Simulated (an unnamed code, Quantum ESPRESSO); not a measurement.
# CaO (Lime): third-order response, part 3 of 3

Wanted: vibrational spectra of CaO (Lime) from linear and non-linear response.

Quantum ESPRESSO 8.0 development, patched; DFT LDA, scalar-relativistic, plane waves, PseudoDojo norm-conserving pseudopotentials.

So far. Step 5 (Zone-centre response): The acoustic modes at Γ come out as far as 1.1 cm⁻¹ from zero, where they should vanish, a small numerical error; the Born charges miss their sum rule by 3.5e-4 e, which is good. Step 6 (Zone-centre analysis): The rule moves no optical mode by more than 0.1 cm⁻¹. The relaxed cell has a = 4.704 Å (conventional setting).

## 8. Sum rules set otherwise: a sum rule for molecules or wires on a crystal

This rule also removes rotations, which suits molecules and not a crystal; it is tried to see the harm.

The input, dynmat.in:

```
&INPUT
  fildyn = 'g.dyn'
  asr    = 'zero-dim'
  fileig = 'dynmat.eig'
  lperm  = .true.
/
```

On the command line:

```sh
> dynmat.x -in dynmat.in > dynmat.out
```

Output:

```text
[banner, memory and clock lines left out]
Program DYNMAT v.8.0dev

     Reading Dynamical Matrix from file g.dyn
     ...Force constants read
     ...epsilon and Z* read
     ...Raman cross sections read
     Warning: this looks like a crystal, not a molecule in a box: use asr = 'crystal'
     Acoustic Sum Rule: || Z*(ASR) - Z*(orig)|| =    4.273618E-04
     Acoustic Sum Rule: ||dyn(ASR) - dyn(orig)||=    2.071451E-01
     Message from routine dynmat:
     WARNING: the charges keep any dipole. Ignore the strengths of the modes set to zero; with q typed a rigid rotation may get a frequency
     A direction for q was not specified:TO-LO splitting will be absent

     Polarizability (A^3 units)
     multiply by 0.511016 for Clausius-Mossotti correction (not under assume_isolated = 'mt')
         5.944952    0.000000   -0.000000
         0.000000    5.944952   -0.000000
         0.000000    0.000000    5.944952

     IR activities are in (D/A)^2/amu units

# mode   [cm-1]    [THz]      IR
    1     -0.00   -0.0000    2.0486
    2     -0.00   -0.0000    2.6196
    3      0.00    0.0000    0.0501
    4      0.00    0.0000    8.7180
    5      0.00    0.0000    9.3966
    6    290.90    8.7210   11.4165

Electronic dielectric permittivity tensor (relative, adimensional)
         3.870661    0.000000   -0.000000
         0.000000    3.870661   -0.000000
         0.000000    0.000000    3.870661

 ... with zone-center polar mode contributions
         7.556138   -3.685477   -3.685477
        -3.685477    7.556138    3.685477
        -3.685477    3.685477    7.556138
```

The program raised no error, yet the settings are not those of a careful run.

The fault: a sum rule for molecules or wires on a crystal; 2 optical modes are projected out to zero frequency, as if they were rotations, and the static dielectric tensor is spoilt.

For a crystal the rule has to be 'simple' or 'crystal'.

Zone-centre frequencies as printed; negative means imaginary. Modes:

```
mode  frequency (cm⁻¹)
   1                 0
   2                 0
   3                 0
   4                 0
   5                 0
   6             290.9
```

## 9. Modes along a direction of q (1 0 0)

A longitudinal polar mode sets up a macroscopic field that stiffens it; the term hangs on the direction from which q goes to zero.

The input, dynmat.in:

```
&INPUT
  fildyn = 'g.dyn'
  asr    = 'simple'
  fileig = 'dynmat.eig'
  q(1)   = 1.0
  q(2)   = 0.0
  q(3)   = 0.0
/
```

On the command line:

```sh
> dynmat.x -in dynmat.in > dynmat.out
```

Output:

```text
[banner, memory and clock lines left out]
Program DYNMAT v.8.0dev

     Reading Dynamical Matrix from file g.dyn
     ...Force constants read
     ...epsilon and Z* read
     ...Raman cross sections read

     Polarizability (A^3 units)
     multiply by 0.511016 for Clausius-Mossotti correction (not under assume_isolated = 'mt')
         5.944952    0.000000   -0.000000
         0.000000    5.944952   -0.000000
         0.000000    0.000000    5.944952

     IR activities are in (D/A)^2/amu units

# mode   [cm-1]    [THz]      IR
    1     -0.00   -0.0000    0.0000
    2     -0.00   -0.0000    0.0000
    3      0.00    0.0000    0.0000
    4    290.90    8.7211   11.4165
    5    290.90    8.7211   11.4165
    6    571.27   17.1263   11.4165
```

This step gave:

* highest mode moved by the LO-TO term: 571.3 cm⁻¹

Zone-centre frequencies as printed; negative means imaginary. Modes:

```
mode  frequency (cm⁻¹)
   1                 0
   2                 0
   3                 0
   4             290.9
   5             290.9
   6             571.3
```

The field moves one mode, from 291 to 571 cm⁻¹; the others stay.

## 10. A second program

A second program on the same cell, potentials, cutoff and meshes tests the implementation of the phonon response, not its convergence. Its field response is summed in its own way. Its k mesh is centred on Γ.

This step: DFT LDA, scalar-relativistic, plane waves, PseudoDojo norm-conserving pseudopotentials (unnamed code).

The input, input.yaml:

```yaml
crystal:
  lattice:
    - [-2.3520618325, 0.0, 2.3520618325]
    - [0.0, 2.3520618325, 2.3520618325]
    - [-2.3520618325, 2.3520618325, 0.0]
  atoms:
    - { symbol: Ca, position: [0.0, 0.0, 0.0] }
    - { symbol: O, position: [0.5, 0.5, 0.5] }
kpoints:
  mp_grid: { grid: [8, 8, 8] }
hamiltonian:
  xc: lda
  pseudopotentials: { kind: nc, accuracy: standard }
scf:
  occupations: { method: fixed }
output:
  eigenvalues: true
basis:
  ecutwfc: 1142.878
phonons:
  method: dfpt
  dielectric: true
  rigid_motions: translations
  raman: true
```

On the command line:

```sh
> dft run input.yaml --threads 2 --pin off --max-ram 4096MiB --backend cpu --events-out ev --progress --plain --runs-dir out
```

Output:

```text
Warning: basis.ecutwfc = 1142.878 eV is below the records' recommended 1142.878222 eV, and the density's cutoff is lower with it unless basis.ecutrho_ratio is high enough to keep the records' density cutoff: compare with a run at a higher cutoff
Engine: dft, x86_64-unknown-linux-gnu
Pseudopotentials: kind: nc
Pseudopotential: Ca, nc, valence charge 10, recommended cutoff 979.609905 eV (normal), Ca.nc.paw (PseudoDojo's, or run here from an input of PseudoDojo's; its table is named by hamiltonian.pseudopotentials.accuracy)
Pseudopotential: O, nc, valence charge 6, recommended cutoff 1142.878222 eV (normal), O.nc.paw (PseudoDojo's, or run here from an input of PseudoDojo's; its table is named by hamiltonian.pseudopotentials.accuracy)
Functional definition: SPW92
  exchange = slater_x
  correlation = pw_c
Crystal: 2 atoms, lattice volume = 26.024 Å³
Basis set: ecut = 1142.878 eV, 2277 PW (Γ), exchange–correlation on 80×80×80 points (8 copies of the dense FFT grid, shifted against one another)
Bands: 12, of which v1, the nominal top of the filled ones, is band 8 counted from 1 (7 counted from 0)
Symmetry: 48 space group operations
k-points: 59 of 512 (irreducible under 8 space group operations, time reversal used)
Non-local potential: Ca, projectors of the file, l = 0: 2, l = 1: 2, l = 2: 2
Non-local potential: O, projectors of the file, l = 0: 2, l = 1: 2, l = 2: 1
Initial density: superposition of atomic densities (chi_scale 0.1, normalization cell, long waves kept (reshape's long-wave potential 0.00 eV rms))
Initial wavefunctions: pseudopotential atomic-orbital guess
Functional: x = slater, c = lda
SCF iter   1: F=—  HF=-1506.468971 eV  |F-HF|=—  |Δ(HF+E_count)|=         —  Δρ=1.05e-1  dr2=2.58e0  ethr=3.10e-3  ⟨swp⟩=5.2  Hψ=4585  notcnv=0  defer=45
preconditioner: auto → none  [insulator: Δε(μ)=2.000 eV  Ē_g=17.706 eV  n_scr=8 (ndim 8)  ℏωp=27.2 eV  f_vac=0.000  ε∞_Penn≈3.4]
SCF iter   2: F=—  HF=-1506.095952 eV  |F-HF|=—  |Δ(HF+E_count)|=   3.73e-1  Δρ=8.06e-2  dr2=1.59e0  ethr=3.10e-3  ⟨swp⟩=3.1  Hψ=2095  notcnv=0  defer=57
SCF iter   3: F=—  HF=-1505.717807 eV  |F-HF|=—  |Δ(HF+E_count)|=   3.78e-1  Δρ=1.70e-2  dr2=5.53e-2  ethr=3.10e-3  ⟨swp⟩=3.1  Hψ=1225  notcnv=0  defer=101
SCF iter   4: F=—  HF=-1505.708102 eV  |F-HF|=—  |Δ(HF+E_count)|=   9.70e-3  Δρ=4.90e-3  dr2=3.47e-3  ethr=3.46e-4  ⟨swp⟩=3.8  Hψ=1517  notcnv=0  defer=114
SCF iter   5: F=—  HF=-1505.707828 eV  |F-HF|=—  |Δ(HF+E_count)|=   2.74e-4  Δρ=3.98e-4  dr2=2.34e-5  ethr=2.17e-5  ⟨swp⟩=3.4  Hψ=1073  notcnv=0  defer=114
SCF iter   6: F=—  HF=-1505.707837 eV  |F-HF|=—  |Δ(HF+E_count)|=   9.23e-6  Δρ=1.40e-4  dr2=3.62e-6  ethr=1.46e-7  ⟨swp⟩=2.4  Hψ=1158  notcnv=0  defer=105
SCF iter   7: F=—  HF=-1505.707838 eV  |F-HF|=—  |Δ(HF+E_count)|=   1.63e-6  Δρ=5.58e-5  dr2=6.89e-7  ethr=2.26e-8  ⟨swp⟩=2.4  Hψ=1172  notcnv=0  defer=19
SCF iter   8: F=—  HF=-1505.707837 eV  |F-HF|=—  |Δ(HF+E_count)|=   1.05e-6  Δρ=1.65e-5  dr2=6.38e-8  ethr=4.31e-9  ⟨swp⟩=2.6  Hψ=1118  notcnv=0  defer=9
SCF iter   9: F=—  HF=-1505.707837 eV  |F-HF|=—  |Δ(HF+E_count)|=   1.68e-8  Δρ=2.47e-6  dr2=1.30e-9  ethr=3.98e-10  ⟨swp⟩=2.8  Hψ=1109  notcnv=0  defer=9
SCF iter  10: F=-1505.707837 eV  HF=-1505.707837 eV  |F-HF|=9.55e-12  |Δ(HF+E_count)|=  3.31e-10  Δρ=2.81e-7  dr2=1.13e-11  ethr=1.00e-12  ⟨swp⟩=10.2  Hψ=5557  notcnv=0
SCF 1 converged in 10 iterations: F = -1505.707837 eV  dr2 = 1.13e-11
DFPT response loops at Γ: preconditioner auto → none (the input reference at scf.mixing.eps_inf says where Resta's filter doesn't serve); β = 0.50; Broyden in place of MSR1
── the response to a field inside a basis, on 8×8×8 k-points: an SCF that follows is theirs, and a resumed run solves both again ──
Bands: 9, of which v1, the nominal top of the filled ones, is band 8 counted from 1 (7 counted from 0)
k-points: 60 of 512 (irreducible under 12 space group operations)
Initial density: handed on by an earlier stage of this run
Initial wavefunctions: pseudopotential atomic-orbital guess (no wavefunctions were taken with the density)
Eigensolver: Dense (60 Hₖ)
SCF iter   1: F=—  HF=-1505.705919 eV  |F-HF|=—  |Δ(HF+E_count)|=         —  Δρ=6.40e-5  dr2=1.27e-7  ethr=1.00e-1
preconditioner: auto → none  [insulator: Δε(μ)=3.666 eV  Ē_g=16.149 eV  n_scr=8 (ndim 8)  ℏωp=27.2 eV  f_vac=0.000  ε∞_Penn≈3.8]
SCF iter   2: F=—  HF=-1505.705920 eV  |F-HF|=—  |Δ(HF+E_count)|=   2.13e-7  Δρ=3.22e-5  dr2=4.51e-8  ethr=7.93e-10
SCF iter   3: F=—  HF=-1505.705920 eV  |F-HF|=—  |Δ(HF+E_count)|=   5.85e-8  Δρ=1.79e-5  dr2=2.87e-8  ethr=2.82e-10
SCF iter   4: F=-1505.705920 eV  HF=-1505.705920 eV  |F-HF|=1.82e-12  |Δ(HF+E_count)|=   1.02e-8  Δρ=6.39e-7  dr2=3.54e-11  ethr=1.79e-10
SCF 1 converged in 4 iterations: F = -1505.705920 eV  dr2 = 3.54e-11
DFPT response loops at Γ: mixed as the last ones told, above
DFPT response loops at Γ: mixed as the last ones told, above
SCF converged after 10 iterations
Free energy (F): -1505.707837 eV
Harris-Foulkes:  -1505.707837 eV  (|F-HF|=9.55e-12)
Internal energy: -1505.707837 eV  (E = F + TS)
E sigma→0 (E₀):  -1505.707837 eV
Fermi energy:    8.126041 eV
--- Per-component energies (eV) ---
  E_band       = -89.338623
  E_kinetic    = 666.968766
  E_local      = -986.151187  (includes V_loc(G=0)·N_el)
  E_nonlocal   = 13.126872
  E_hartree    = 267.982168
  E_xc         = -313.138352
  E_vxc        = -319.247445  (∫ρ·V_xc dr)
  E_ewald      = -1154.496104
  E_smearing   = -0.000000  (= −TS)
  E_closure    = 0.000000  (closes the sum)
  Σ components = -1505.707837   (vs F -1505.707837, Δ=0.00e0)
--- Band table (eV; the first three rows and the last of 59) ---
  k-point 0: bands = [... 4 lower, -7.1544, 8.1260, 8.1260, 8.1260, 13.2583, 14.4029, 14.4029, 14.4029]
  k-point 1: bands = [... 4 lower, -6.8488, 7.5600, 7.8865, 7.8865, 13.9477, 14.3677, 14.6940, 14.6940]
  k-point 2: bands = [... 4 lower, -6.2723, 6.4849, 7.3790, 7.3790, 14.4574, 15.4299, 15.4615, 15.4615]
  k-point 58: bands = [... 4 lower, -6.9143, 6.8588, 7.7694, 7.7694, 11.5805, 16.6504, 17.3770, 18.1012]
--- Phonons (Γ-DFPT): 2 representative perturbations + reference, on 59 of 512 k-points (Σ response iterations 6) ---
  k mesh reduced under 8 symmetry operations, with k and −k counted as one. Each operation leaves every solved perturbation unchanged. A smaller set is not considered because the run solves the response to a homogeneous field
  ASR residual: 4.314e-4 → 0.000e0 eV/Å²; symmetrization residual: 3.182e-7 eV/Å²
  ASR residual per site (eV/Å²): 2.40e-4 4.31e-4
  Γ frequencies (cm⁻¹): 0.00 0.00 0.00 290.93 290.93 290.93
  ε∞ (high-frequency dielectric tensor):
        3.868549    -0.000000     0.000000
       -0.000000     3.868549    -0.000000
        0.000000    -0.000000     3.868549
  ε⁰ (static dielectric tensor: ions relaxed, cell fixed):
       14.915931     0.000000     0.000000
        0.000000    14.915931     0.000000
        0.000000     0.000000    14.915931
  ε⁰ − ε∞ (ionic part):
       11.047382     0.000000     0.000000
        0.000000    11.047382     0.000000
        0.000000     0.000000    11.047382
  softest optical mode at Γ: 290.93 cm⁻¹; the repairs (sum rule, projections) moved no ω² at Γ by more than (2.71 cm⁻¹)²
  Born effective charges Z* (e; rows j = field, columns β = displacement):
    site 0:
         2.37796    0.00000   -0.00000
         0.00000    2.37796   -0.00000
         0.00000   -0.00000    2.37796
    site 1:
        -2.37796   -0.00000    0.00000
        -0.00000   -2.37796    0.00000
        -0.00000    0.00000   -2.37796
  Z* charge neutrality: 4.495e-4 e pre-enforcement
  solved inside a basis spanned on kpoints, on 8×8×8 k-points: ε∞ is read to err by 9.0e-3, Z* by 1.1e-2 e (field_mesh: kpoints solves on kpoints); Z* is corrected for what the basis lacks
  Raman tensors (in the event stream and the table raman_tensors.tsv): an entry may err by 3.5e-4 Å², one of the second-order susceptibility by 1.5e-20 pm/V (basis, points and sum rule); their sum over the sites missed zero by 1.694e-21 Å² ahead of its enforcement
  optical modes at Γ without the LO–TO term, one row a degenerate level:
      ω (cm⁻¹)  modes    IR ((D/Å)²/amu)  static Raman (Å⁴/amu)  depolarisation
        290.93      3            34.2279                 0.0000               —
  optical modes at Γ + LO–TO along q̂ = [1.0000, 0.0000, 0.0000]:
      ω (cm⁻¹)  modes    IR ((D/Å)²/amu)  static Raman (Å⁴/amu)  depolarisation
        290.93      2            22.8186                 0.0000               —
        571.27      1            11.4093                 0.0000               —
  optical modes at Γ + LO–TO along q̂ = [0.0000, 1.0000, 0.0000]:
      ω (cm⁻¹)  modes    IR ((D/Å)²/amu)  static Raman (Å⁴/amu)  depolarisation
        290.93      2            22.8186                 0.0000               —
        571.27      1            11.4093                 0.0000               —
  optical modes at Γ + LO–TO along q̂ = [0.0000, 0.0000, 1.0000]:
      ω (cm⁻¹)  modes    IR ((D/Å)²/amu)  static Raman (Å⁴/amu)  depolarisation
        290.93      2            22.8186                 0.0000               —
        571.27      1            11.4093                 0.0000               —
```

It took 62 s on 2 threads; peak memory 0.72 GiB.

Numbers from this step:

```
sum-rule residual before enforcement             : 4.31e-4 eV/Å²
miss of the charge sum rule                      : 4.49e-4 e
estimated error of the dielectric tensor         : 0.009036
estimated error of the Born charges              : 0.01065 e
mean high-frequency dielectric constant          : 3.869
largest Born charge in size (third of the trace) : 2.378 e
mean static dielectric constant                  : 14.92
```

Transverse modes. Lines of the infrared spectrum (strongest = 100):

```
position (cm⁻¹)  label  IR intensity ((D/Å)²/amu), degenerate modes summed, relative
            291    T1u                                                           100
```

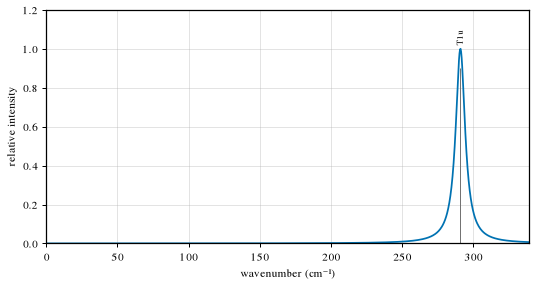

The infrared spectrum, broadened with Lorentzians of width 8 cm⁻¹; bars mark the lines.

## 11. The two compared: QE PseudoDojo and the unnamed code, PseudoDojo

Numbers from this step:

| Quantity | Value |
| --- | --- |
| root-mean-square difference | 0.03 cm⁻¹ |
| largest difference | 0.03 cm⁻¹ |

Frequencies side by side, by row:

```
q (reciprocal lattice)  mode  QE PseudoDojo (cm⁻¹)  unnamed, PseudoDojo (cm⁻¹)
                 0 0 0     1                     0                          0
                 0 0 0     2                     0                          0
                 0 0 0     3                     0                          0
                 0 0 0     4                 290.9                      290.9
                 0 0 0     5                 290.9                      290.9
                 0 0 0     6                 290.9                      290.9
```

The two runs side by side. Further quantities:

```
                                                                               quantity  QE PseudoDojo  unnamed, PseudoDojo
                                                                                mean ε∞          3.871               3.868
largest Born charge in size (e; the first before, the second after the charge sum rule)          2.379               2.378
                                                       summed IR intensity ((D/Å)²/amu)          34.25               34.23
```

At the zone centre the largest difference (acoustic modes at Γ apart) is 0.01 % of the highest mode.

## 12. Outcome

| Property | Result |
| --- | --- |
| space group after relaxation | Fm-3m |
| volume per atom | 13.0 Å³ |
| gap on the k-mesh | 3.45 eV |
| highest optical zone-centre mode (no LO-TO term) | 290.9 cm⁻¹ |
| highest mode moved by the LO-TO term | 571.3 cm⁻¹ |
| mean high-frequency dielectric constant | 3.87 |
| largest Born charge in size (third of the trace) | 2.38 e |
| mean static dielectric constant | 14.9 |
| imaginary optical modes at the zone centre (no q mesh in this session) | none |
| largest difference from the unnamed code, PseudoDojo | 0.03 cm⁻¹ |

What this shows: No mode is Raman active in this structure; the strongest infrared line lies at 291 cm⁻¹. At the LDA level the optical modes of CaO (Lime) at the zone centre (no LO-TO term) lie at 291 cm⁻¹. Along the directions run, the highest mode that the macroscopic field moves lies at 571 cm⁻¹. Lattice motion raises the mean dielectric constant from 3.871 to 14.93. The Born charge of O is -2.379 e against a formal charge of -2, somewhat above it. The Lyddane-Sachs-Teller relation holds: (ωLO/ωTO)² is 3.86 and ε₀/ε∞ is 3.86. QE PseudoDojo and the unnamed code, PseudoDojo agree to 0.03 cm⁻¹ (0.01 % of the highest mode compared) on all solved modes but the acoustic ones at Γ, without the LO-TO term. These are harmonic frequencies at zero temperature: anharmonic shifts and linewidths and thermal expansion are left out. The build is a development version in which the Raman tensors of release 7.5 are mended; dynmat.x leaves out the electro-optic term of LO lines.

[Host names and launcher messages were left out of these logs when they were recorded.]

[Logs are printed without paths, hosts, clocks, repeated set-up lines and the standing remarks that a program may print on its own settings, such as how far it seeks lower states.]

[Hosts, paths, dates, database ids (printed as entryN), source tags and the programs' standing remarks are cut or masked in the printed files.]
